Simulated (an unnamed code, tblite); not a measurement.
**The cluster C₄B₂: rung by rung**

How do method and basis change the picture of the cluster C₄B₂ (singlet)?

The runs use the unnamed code, Gaussian basis; as each input shows.

Plan: GFN1-xTB, GFN2-xTB, PBE-D4/def2-TZVP, r2SCAN-D4/def2-TZVP, revPBE-D4/def2-TZVP, BHLYP-D4/def2-TZVP, ωB97M-V/def2-TZVP, CAM-B3LYP-D4/def2-TZVP, HF/def2-TZVP, PBE-QIDH/def2-TZVP, B97M-V/def2-TZVP, PBE-D4/def2-SVP, PBE0-D4/def2-SVP, HF/STO-3G, PBE0-D4/def2-TZVPD, PBE-D4/def2-TZVPD, r2SCAN-D4/def2-TZVPD, CCSD(T)/def2-TZVPP, MP2/def2-TZVP, RPA/def2-TZVP.

## Step 1: The geometry

The singlet was relaxed beforehand with r2SCAN-D4/def2-SVP. At that level it is the lowest of the isomers that a small search found.

6 atoms, charge 0, spin multiplicity 1.

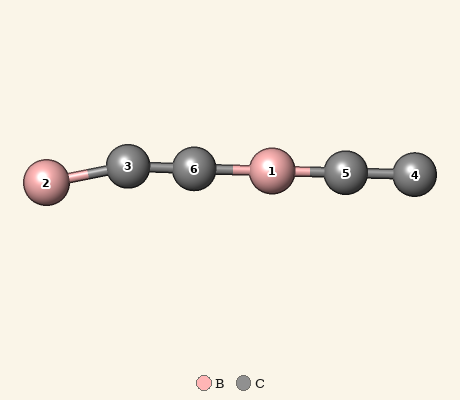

The geometry (boron pink, carbon grey); atoms are numbered from 1 in the order of the file.

PBE0-D4/def2-TZVP was run before; its log isn't repeated, and its numbers join the tables.

## Step 2: GFN1-xTB

Tight binding, by tblite at 300 K electronic temperature and without a spin-polarisation term:

```python
tblite.interface.Calculator('GFN1-xTB', numbers, positions, charge=0, uhf=0).singlepoint()
```

Energy -297.5640 eV, HOMO -10.73 eV, LUMO -9.47 eV.

## Step 3: GFN2-xTB

Tight binding, by tblite at 300 K electronic temperature and without a spin-polarisation term:

```python
tblite.interface.Calculator('GFN2-xTB', numbers, positions, charge=0, uhf=0).singlepoint()
```

Energy -288.9978 eV, HOMO -9.55 eV, LUMO -9.08 eV.

## Step 4: PBE-D4/def2-TZVP

start.molden holds the orbitals of an earlier run on this state, given as this run's starting guess.

Contents of in.yaml:

```yaml
crystal:
  periodic: [false, false, false]
  atoms:
    - {symbol: B, position_ang: [0.501107, -0.355857, -0.382221]}
    - {symbol: B, position_ang: [-2.449686, 1.723277, 1.829444]}
    - {symbol: C, position_ang: [-1.231134, 0.989366, 1.200374]}
    - {symbol: C, position_ang: [2.226630, -1.685705, -1.934024]}
    - {symbol: C, position_ang: [1.394859, -1.042866, -1.181984]}
    - {symbol: C, position_ang: [-0.441776, 0.371796, 0.468420]}
basis:
  gaussian: {orbitals: def2-TZVP, initial_orbitals: start.molden}
hamiltonian: {xc: pbe, dispersion: d4}
scf: {omitted_lower_state_checks: [starts]}
output: {orbitals: {seedname: orbitals}}
```

On the command line:

```sh
$ dft run in.yaml --threads 4 --pin off --events-out ev --progress --plain --max-ram 3916MiB
```

Log:

```text
Functional definition: PBE
  name "PBE"
  cite "Perdew, Burke & Ernzerhof, Phys. Rev. Lett. 77, 3865 (1996) doi:10.1103/PhysRevLett.77.3865"
  parent pbe
  parameter kappa = 0.804
  parameter beta = 0.06672455060314922
  exchange = pbe_x(kappa = kappa, mu = beta*pi^2/3)
  correlation = pbe_c(beta = beta)
these checks for a lower state are left out or cut short: starts
1058 factors; their error is unknown
mean field evaluation 1: about -5485.2033 eV, gradient 8.4e0 eV
mean field evaluation 2: about -5485.3196 eV, gradient 1.8e-1 eV
mean field evaluation 4: about -5485.3074 eV, gradient 8.3e-3 eV
mean field evaluation 8: about -5485.3074 eV, gradient 6.8e-6 eV
mean field -5485.30737992 eV, -201.5813281372 hartree, gradient 6.8e-6 eV, S^2 0.000000; 0 other end points of the search recorded, 0 dependent functions left out
reference -5485.30742284 eV, -201.5813297143 hartree; 17, 17 occupied and 169, 169 virtual orbitals, 1058 factors
Total energy: -5485.45535186 eV, -201.5867660056 hartree
Checks for a lower state left out: starts
```

It took 1.1 s on 4 threads of Arm Neoverse V2, shared host.

Report: HOMO -6.27 eV, LUMO -5.49 eV.

## Step 5: r2SCAN-D4/def2-TZVP

Changes to in.yaml since step 4:

```diff
@@ -11,4 +11,4 @@
   gaussian: {orbitals: def2-TZVP, initial_orbitals: start.molden}
-hamiltonian: {xc: pbe, dispersion: d4}
+hamiltonian: {xc: r2scan, dispersion: d4}
 scf: {omitted_lower_state_checks: [starts]}
-output: {orbitals: {seedname: orbitals}}
+output: {forces: true, orbitals: {seedname: orbitals}}
```

The command is unchanged.

Log, shortened:

```text
Functional definition: r2SCAN
  name "r2SCAN"
  cite "Furness, Kaplan, Ning, Perdew & Sun, J. Phys. Chem. Lett. 11, 8208 (2020) doi:10.1021/acs.jpclett.0c02405"
  cite "Furness, Kaplan, Ning, Perdew & Sun, J. Phys. Chem. Lett. 11, 9248 (2020) doi:10.1021/acs.jpclett.0c03077"
  parent r2scan
[...]
1058 factors; their error is unknown
[...]
mean field -5489.23574735 eV, -201.7256929774 hartree, gradient 2.8e-5 eV, S^2 0.000000; 0 other end points of the search recorded, 0 dependent functions left out
[...]
reference -5489.23576067 eV, -201.7256934670 hartree; 17, 17 occupied and 169, 169 virtual orbitals, 1058 factors
Total energy: -5489.27233532 eV, -201.7270375605 hartree
Atom 0 at     0.501107    -0.355857    -0.382221 Å, force     0.104173    -0.080890    -0.094967 eV/Å
Atom 1 at    -2.449686     1.723277     1.829444 Å, force     0.098914    -0.074598    -0.085394 eV/Å
Atom 2 at    -1.231134     0.989366     1.200374 Å, force     0.624899    -0.465584    -0.526763 eV/Å
Atom 3 at     2.226630    -1.685705    -1.934024 Å, force    -0.516727     0.399514     0.467528 eV/Å
Atom 4 at     1.394859    -1.042866    -1.181984 Å, force     0.161645    -0.124577    -0.145507 eV/Å
Atom 5 at    -0.441776     0.371796     0.468420 Å, force    -0.472904     0.346136     0.385103 eV/Å
Dipole moment:    -0.179236     0.204618     0.312514 e Å
Checks for a lower state left out: starts
```

Run time: 2.3 s. Hardware: 4 threads of Arm Neoverse V2, shared host.

HOMO -6.55 eV, LUMO -5.40 eV.

## Step 6: revPBE-D4/def2-TZVP

Changes to in.yaml since step 5:

```diff
@@ -11,4 +11,4 @@
   gaussian: {orbitals: def2-TZVP, initial_orbitals: start.molden}
-hamiltonian: {xc: r2scan, dispersion: d4}
+hamiltonian: {xc: {name: revPBE}, dispersion: d4}
 scf: {omitted_lower_state_checks: [starts]}
-output: {forces: true, orbitals: {seedname: orbitals}}
+output: {orbitals: {seedname: orbitals}}
```

Launched as before.

Log:

```text
Functional definition: revPBE
  name "revPBE"
  cite "Zhang & Yang, Phys. Rev. Lett. 80, 890 (1998) doi:10.1103/PhysRevLett.80.890"
  cite "Perdew, Burke & Ernzerhof, Phys. Rev. Lett. 77, 3865 (1996) doi:10.1103/PhysRevLett.77.3865"
  parameter kappa = 1.245
  parameter beta = 0.06672455060314922
  exchange = pbe_x(kappa = kappa, mu = beta*pi^2/3)
  correlation = pbe_c(beta = beta)
these checks for a lower state are left out or cut short: starts
1058 factors; their error is unknown
mean field evaluation 1: about -5491.5804 eV, gradient 8.7e0 eV
mean field evaluation 2: about -5491.6711 eV, gradient 1.7e-1 eV
mean field evaluation 4: about -5491.6587 eV, gradient 6.9e-3 eV
mean field evaluation 8: about -5491.6587 eV, gradient 2.6e-5 eV
mean field -5491.65870221 eV, -201.8147349264 hartree, gradient 2.6e-5 eV, S^2 0.000000; 0 other end points of the search recorded, 0 dependent functions left out
reference -5491.65875568 eV, -201.8147368911 hartree; 17, 17 occupied and 169, 169 virtual orbitals, 1058 factors
Total energy: -5492.10810969 eV, -201.8312503467 hartree
Checks for a lower state left out: starts
```

It took 1.1 s on 4 threads of Arm Neoverse V2, shared host.

Report: HOMO -6.25 eV, LUMO -5.39 eV.

## Step 7: BHLYP-D4/def2-TZVP

Changes to in.yaml since step 6:

```diff
@@ -11,3 +11,3 @@
   gaussian: {orbitals: def2-TZVP, initial_orbitals: start.molden}
-hamiltonian: {xc: {name: revPBE}, dispersion: d4}
+hamiltonian: {xc: {name: BHLYP}, dispersion: d4}
 scf: {omitted_lower_state_checks: [starts]}
```

The command is unchanged.

Log:

```text
Functional definition: BHLYP
  name "BHLYP"
  cite "Becke, J. Chem. Phys. 98, 1372 (1993) doi:10.1063/1.464304"
  cite "Becke, Phys. Rev. A 38, 3098 (1988) doi:10.1103/PhysRevA.38.3098"
  cite "Lee, Yang & Parr, Phys. Rev. B 37, 785 (1988) doi:10.1103/PhysRevB.37.785"
  parameter a = 0.5
  exchange = (1 - a)*b88_x + a*exact_x
  correlation = lyp_c
these checks for a lower state are left out or cut short: starts
1302 factors; their error is unknown
mean field evaluation 1: about -5489.4699 eV, gradient 6.7e0 eV
mean field evaluation 2: about -5489.5753 eV, gradient 1.4e-1 eV
mean field evaluation 4: about -5489.6153 eV, gradient 1.1e-3 eV
mean field -5489.61534029 eV, -201.7396427608 hartree, gradient 2.2e-5 eV, S^2 0.000000; 0 other end points of the search recorded, 0 dependent functions left out
reference -5489.61552213 eV, -201.7396494432 hartree; 17, 17 occupied and 169, 169 virtual orbitals, 1302 factors
Total energy: -5489.79913347 eV, -201.7463970356 hartree
Checks for a lower state left out: starts
```

Run time: 1.5 s. Hardware: 4 threads of Arm Neoverse V2, shared host.

Report: HOMO -8.77 eV, LUMO -3.68 eV.

## Step 8: ωB97M-V/def2-TZVP

Changes to in.yaml since step 7:

```diff
@@ -11,3 +11,3 @@
   gaussian: {orbitals: def2-TZVP, initial_orbitals: start.molden}
-hamiltonian: {xc: {name: BHLYP}, dispersion: d4}
+hamiltonian: {xc: {name: wB97M-V}}
 scf: {omitted_lower_state_checks: [starts]}
```

Same command.

Log, shortened:

```text
Functional definition: wB97M-V
  name "wB97M-V"
  cite "Mardirossian & Head-Gordon, J. Chem. Phys. 144, 214110 (2016) doi:10.1063/1.4952647"
  cite "Becke, J. Chem. Phys. 107, 8554 (1997) doi:10.1063/1.475007"
  cite "Vydrov & Van Voorhis, J. Chem. Phys. 133, 244103 (2010) doi:10.1063/1.3521275"
  # Of w^i u^j: cxij and so on, Table III.
[...]
  gx(w, u) = 1 - cx + cx01*u + cx10*w
  gss(w, u) = css00 + css04*u^4 + css10*w + css20*w^2 + css43*w^4*u^3
  gos(w, u) = cos00 + cos10*w + (cos20 + cos21*u)*w^2 + (cos60 + cos61*u)*w^6
[...]
      + integral(e_c_pw_mod_opposite_spin*gos(b97_w_opposite, b97_u_opposite)) + vv10(b, c)
[...]
1058 factors; their error is unknown
247 factors; integrals over basis functions are off by at most 1.6e-5 eV
[...]
mean field -5491.08143188 eV, -201.7935206327 hartree, gradient 2.4e-5 eV, S^2 0.000000; 0 other end points of the search recorded, 0 dependent functions left out
reference -5491.08148315 eV, -201.7935225172 hartree; 17, 17 occupied and 169, 169 virtual orbitals, 1058 factors
Total energy: -5491.08148315 eV, -201.7935225172 hartree
Checks for a lower state left out: starts
```

Wall time 4.5 s (4 threads of Arm Neoverse V2, shared host).

From the report: HOMO -9.92 eV, LUMO -2.66 eV.

## Step 9: CAM-B3LYP-D4/def2-TZVP

Changes to in.yaml since step 8:

```diff
@@ -11,3 +11,3 @@
   gaussian: {orbitals: def2-TZVP, initial_orbitals: start.molden}
-hamiltonian: {xc: {name: wB97M-V}}
+hamiltonian: {xc: {name: CAM-B3LYP}, dispersion: d4}
 scf: {omitted_lower_state_checks: [starts]}
```

Same command.

Log, shortened:

```text
Functional definition: CAM-B3LYP
  name "CAM-B3LYP"
  cite "Yanai, Tew & Handy, Chem. Phys. Lett. 393, 51 (2004) doi:10.1016/j.cplett.2004.06.011"
  cite "Iikura, Tsuneda, Yanai & Hirao, J. Chem. Phys. 115, 3540 (2001) doi:10.1063/1.1383587"
  cite "Becke, Phys. Rev. A 38, 3098 (1988) doi:10.1103/PhysRevA.38.3098"
  cite "Lee, Yang & Parr, Phys. Rev. B 37, 785 (1988) doi:10.1103/PhysRevB.37.785"
  cite "Vosko, Wilk & Nusair, Can. J. Phys. 58, 1200 (1980) doi:10.1139/p80-159"
[...]
  # Exact exchange under (alpha + beta erf(omega r))/r, Becke's under what is left of 1/r.
[...]
1058 factors; their error is unknown
258 factors; integrals over basis functions are off by at most 3.3e-5 eV
[...]
mean field -5489.22557615 eV, -201.7253191929 hartree, gradient 2.0e-5 eV, S^2 0.000000; 0 other end points of the search recorded, 0 dependent functions left out
reference -5489.22570854 eV, -201.7253240582 hartree; 17, 17 occupied and 169, 169 virtual orbitals, 1058 factors
Total energy: -5489.35348074 eV, -201.7300195998 hartree
Checks for a lower state left out: starts
```

Run time: 1.6 s. Hardware: 4 threads of Arm Neoverse V2, shared host.

HOMO -9.03 eV, LUMO -3.62 eV.

## Step 10: HF/def2-TZVP

Changes to in.yaml since step 9:

```diff
@@ -11,3 +11,3 @@
   gaussian: {orbitals: def2-TZVP, initial_orbitals: start.molden}
-hamiltonian: {xc: {name: CAM-B3LYP}, dispersion: d4}
+hamiltonian: {xc: hf}
 scf: {omitted_lower_state_checks: [starts]}
```

Launched as before.

Log:

```text
Functional definition: HF
  name "HF"
  cite "Fock, Z. Phys. 61, 126 (1930) doi:10.1007/BF01340294"
  parent pbe
  exchange = exact_x
  correlation = 0
these checks for a lower state are left out or cut short: starts
1382 factors; their error is unknown
mean field evaluation 1: about -5457.6093 eV, gradient 2.3e1 eV
mean field evaluation 2: about -5458.4737 eV, gradient 1.0e0 eV
mean field evaluation 4: about -5458.5758 eV, gradient 7.7e-1 eV
mean field -5458.57663467 eV, -200.5989913680 hartree, gradient 1.3e-5 eV, S^2 0.000000; 0 other end points of the search recorded, 0 dependent functions left out
reference -5458.57663467 eV, -200.5989913680 hartree; 17, 17 occupied and 169, 169 virtual orbitals, 1382 factors
Total energy: -5458.57663467 eV, -200.5989913680 hartree
Checks for a lower state left out: starts
```

It took 1.2 s on 4 threads of Arm Neoverse V2, shared host.

From the report: HOMO -10.67 eV, LUMO -1.20 eV.

## Step 11: PBE-QIDH/def2-TZVP

Changes to in.yaml since step 10:

```diff
@@ -11,4 +11,3 @@
   gaussian: {orbitals: def2-TZVP, initial_orbitals: start.molden}
-hamiltonian: {xc: hf}
+hamiltonian: {xc: {name: PBE-QIDH}}
 scf: {omitted_lower_state_checks: [starts]}
-output: {orbitals: {seedname: orbitals}}
```

The command is unchanged.

Log, shortened:

```text
Functional definition: PBE-QIDH
  name "PBE-QIDH"
  cite "Brémond, Sancho-García, Pérez-Jiménez & Adamo, J. Chem. Phys. 141, 031101 (2014) doi:10.1063/1.4890314"
  cite "Perdew, Burke & Ernzerhof, Phys. Rev. Lett. 77, 3865 (1996) doi:10.1103/PhysRevLett.77.3865"
[...]
1178 factors; integrals over basis functions are off by at most 5.3e-4 eV
[...]
mean field -5476.54454695 eV, -201.2592999650 hartree, gradient 2.3e-6 eV, S^2 0.000000; 0 other end points of the search recorded, 0 dependent functions left out; unrestricted orbitals would lower it
6 core orbitals not correlated: weight in the atoms' cores, before any rotation towards them, 1.000 or more for the frozen orbitals, at most 0.000 for the correlated occupied ones
reference -5476.54455996 eV, -201.2593004434 hartree; 11, 11 occupied and 169, 169 virtual orbitals, 1178 factors
second order -22.63223662 eV of doubles, -0.00000000 eV of singles
Total energy: -5484.08863884 eV, -201.5365402284 hartree
Checks for a lower state left out: starts
```

Wall time 2.3 s (4 threads of Arm Neoverse V2, shared host).

 Doubts: restricted state is unstable towards broken spin symmetry.

## Step 12: B97M-V/def2-TZVP

Changes to in.yaml since step 11:

```diff
@@ -11,3 +11,4 @@
   gaussian: {orbitals: def2-TZVP, initial_orbitals: start.molden}
-hamiltonian: {xc: {name: PBE-QIDH}}
+hamiltonian: {xc: {name: B97M-V}}
 scf: {omitted_lower_state_checks: [starts]}
+output: {orbitals: {seedname: orbitals}}
```

Launched as before.

Log, shortened:

```text
Functional definition: B97M-V
  name "B97M-V"
  cite "Mardirossian & Head-Gordon, J. Chem. Phys. 142, 074111 (2015) doi:10.1063/1.4907719"
  cite "Becke, J. Chem. Phys. 107, 8554 (1997) doi:10.1063/1.475007"
  cite "Vydrov & Van Voorhis, J. Chem. Phys. 133, 244103 (2010) doi:10.1063/1.3521275"
  # Of w^i u^j: cxij and so on, Table III.
[...]
  gx(w, u) = cx00 + cx01*u + cx02*u^2 + (cx10 + cx11*u)*w
  gss(w, u) = css00 + css02*u^2 + css10*w + (css32*w^3 + css42*w^4)*u^2
  gos(w, u) = cos00 + cos01*u + cos03*u^3 + cos10*w + cos32*w^3*u^2
[...]
      + integral(e_c_pw_mod_opposite_spin*gos(b97_w_opposite, b97_u_opposite)) + vv10(b, c)
[...]
1058 factors; their error is unknown
[...]
mean field -5494.06072152 eV, -201.9030075077 hartree, gradient 3.5e-5 eV, S^2 0.000000; 0 other end points of the search recorded, 0 dependent functions left out
reference -5494.06078511 eV, -201.9030098446 hartree; 17, 17 occupied and 169, 169 virtual orbitals, 1058 factors
Total energy: -5494.06078511 eV, -201.9030098446 hartree
Checks for a lower state left out: starts
```

Run time: 3.8 s. Hardware: 4 threads of Arm Neoverse V2, shared host.

Report: HOMO -6.56 eV, LUMO -5.22 eV.

## Step 13: PBE-D4/def2-SVP

Changes to in.yaml since step 12:

```diff
@@ -10,4 +10,4 @@
 basis:
-  gaussian: {orbitals: def2-TZVP, initial_orbitals: start.molden}
-hamiltonian: {xc: {name: B97M-V}}
+  gaussian: {orbitals: def2-SVP, initial_orbitals: start.molden}
+hamiltonian: {xc: pbe, dispersion: d4}
 scf: {omitted_lower_state_checks: [starts]}
```

Launched as before.

Log:

```text
Functional definition: PBE
  name "PBE"
  cite "Perdew, Burke & Ernzerhof, Phys. Rev. Lett. 77, 3865 (1996) doi:10.1103/PhysRevLett.77.3865"
  parent pbe
  parameter kappa = 0.804
  parameter beta = 0.06672455060314922
  exchange = pbe_x(kappa = kappa, mu = beta*pi^2/3)
  correlation = pbe_c(beta = beta)
these checks for a lower state are left out or cut short: starts
940 factors; their error is unknown
mean field evaluation 1: about -5479.2058 eV, gradient 6.2e0 eV
mean field evaluation 2: about -5479.3518 eV, gradient 1.6e-1 eV
mean field evaluation 4: about -5479.3222 eV, gradient 7.7e-3 eV
mean field evaluation 8: about -5479.3222 eV, gradient 1.5e-5 eV
mean field -5479.32216882 eV, -201.3613756861 hartree, gradient 1.5e-5 eV, S^2 0.000000; 0 other end points of the search recorded, 0 dependent functions left out
reference -5479.32220246 eV, -201.3613769225 hartree; 17, 17 occupied and 67, 67 virtual orbitals, 940 factors
Total energy: -5479.47013149 eV, -201.3668132138 hartree
Checks for a lower state left out: starts
```

Wall time 0.5 s (4 threads of Arm Neoverse V2, shared host).

From the report: HOMO -6.11 eV, LUMO -5.46 eV.

## Step 14: PBE0-D4/def2-SVP

Changes to in.yaml since step 13:

```diff
@@ -11,3 +11,3 @@
   gaussian: {orbitals: def2-SVP, initial_orbitals: start.molden}
-hamiltonian: {xc: pbe, dispersion: d4}
+hamiltonian: {xc: pbe0, dispersion: d4}
 scf: {omitted_lower_state_checks: [starts]}
```

Same command.

Log:

```text
Functional definition: PBE0
  name "PBE0"
  cite "Adamo & Barone, J. Chem. Phys. 110, 6158 (1999) doi:10.1063/1.478522"
  cite "Perdew, Burke & Ernzerhof, Phys. Rev. Lett. 77, 3865 (1996) doi:10.1103/PhysRevLett.77.3865"
  parent pbe
  parameter a = 0.25
  parameter kappa = 0.804
  parameter beta = 0.06672455060314922
  exchange = (1 - a)*pbe_x(kappa = kappa, mu = beta*pi^2/3) + a*exact_x
  correlation = pbe_c(beta = beta)
these checks for a lower state are left out or cut short: starts
940 factors; their error is unknown
mean field evaluation 1: about -5479.3030 eV, gradient 4.1e0 eV
mean field evaluation 2: about -5479.3511 eV, gradient 3.7e-2 eV
mean field evaluation 4: about -5479.3544 eV, gradient 2.8e-5 eV
mean field -5479.35436746 eV, -201.3625589643 hartree, gradient 2.9e-5 eV, S^2 0.000000; 0 other end points of the search recorded, 0 dependent functions left out
reference -5479.35439261 eV, -201.3625598887 hartree; 17, 17 occupied and 67, 67 virtual orbitals, 940 factors
Total energy: -5479.47963674 eV, -201.3671625255 hartree
Checks for a lower state left out: starts
```

Run time: 0.5 s. Hardware: 4 threads of Arm Neoverse V2, shared host.

HOMO -7.41 eV, LUMO -4.69 eV.

## Step 15: HF/STO-3G

Changes to in.yaml since step 14:

```diff
@@ -10,4 +10,4 @@
 basis:
-  gaussian: {orbitals: def2-SVP, initial_orbitals: start.molden}
-hamiltonian: {xc: pbe0, dispersion: d4}
+  gaussian: {orbitals: STO-3G}
+hamiltonian: {xc: hf}
 scf: {omitted_lower_state_checks: [starts]}
```

Launched as before.

Log:

```text
Functional definition: HF
  name "HF"
  cite "Fock, Z. Phys. 61, 126 (1930) doi:10.1007/BF01340294"
  parent pbe
  exchange = exact_x
  correlation = 0
these checks for a lower state are left out or cut short: starts
403 factors; integrals over basis functions are off by at most 8.1e-5 eV
mean field evaluation 1: about -5383.5935 eV, gradient 2.5e1 eV
mean field evaluation 2: about -5383.6068 eV, gradient 2.4e1 eV
mean field evaluation 4: about -5386.3669 eV, gradient 4.6e0 eV
mean field evaluation 8: about -5386.4703 eV, gradient 1.1e-4 eV
mean field -5386.46804180 eV, -197.9490494571 hartree, gradient 5.0e-5 eV, S^2 0.000000; 0 other end points of the search recorded, 0 dependent functions left out
reference -5386.46804180 eV, -197.9490494571 hartree; 17, 17 occupied and 13, 13 virtual orbitals, 403 factors
Total energy: -5386.46804180 eV, -197.9490494571 hartree
Checks for a lower state left out: starts
```

Run time: 0.1 s. Hardware: 4 threads of Arm Neoverse V2, shared host.

From the report: HOMO -7.72 eV, LUMO 2.97 eV.

## Step 16: PBE0-D4/def2-TZVPD

Changes to in.yaml since step 15:

```diff
@@ -10,4 +10,4 @@
 basis:
-  gaussian: {orbitals: STO-3G}
-hamiltonian: {xc: hf}
+  gaussian: {orbitals: def2-TZVPD, initial_orbitals: start.molden}
+hamiltonian: {xc: pbe0, dispersion: d4}
 scf: {omitted_lower_state_checks: [starts]}
```

Same command.

Log:

```text
Functional definition: PBE0
  name "PBE0"
  cite "Adamo & Barone, J. Chem. Phys. 110, 6158 (1999) doi:10.1063/1.478522"
  cite "Perdew, Burke & Ernzerhof, Phys. Rev. Lett. 77, 3865 (1996) doi:10.1103/PhysRevLett.77.3865"
  parent pbe
  parameter a = 0.25
  parameter kappa = 0.804
  parameter beta = 0.06672455060314922
  exchange = (1 - a)*pbe_x(kappa = kappa, mu = beta*pi^2/3) + a*exact_x
  correlation = pbe_c(beta = beta)
these checks for a lower state are left out or cut short: starts
1026 factors; their error is unknown
mean field evaluation 1: about -5485.3152 eV, gradient 3.5e0 eV
mean field evaluation 2: about -5485.3259 eV, gradient 1.4e-2 eV
mean field evaluation 4: about -5485.3391 eV, gradient 2.0e-4 eV
mean field -5485.33906166 eV, -201.5824924198 hartree, gradient 9.9e-6 eV, S^2 0.000000; 0 other end points of the search recorded, 0 dependent functions left out
reference -5485.33909852 eV, -201.5824937742 hartree; 17, 17 occupied and 205, 205 virtual orbitals, 1026 factors
Total energy: -5485.46434265 eV, -201.5870964109 hartree
Checks for a lower state left out: starts
```

Wall time 2 s (4 threads of Arm Neoverse V2, shared host).

From the report: HOMO -7.57 eV, LUMO -4.70 eV.

(Part 1 of 2 ends here.)
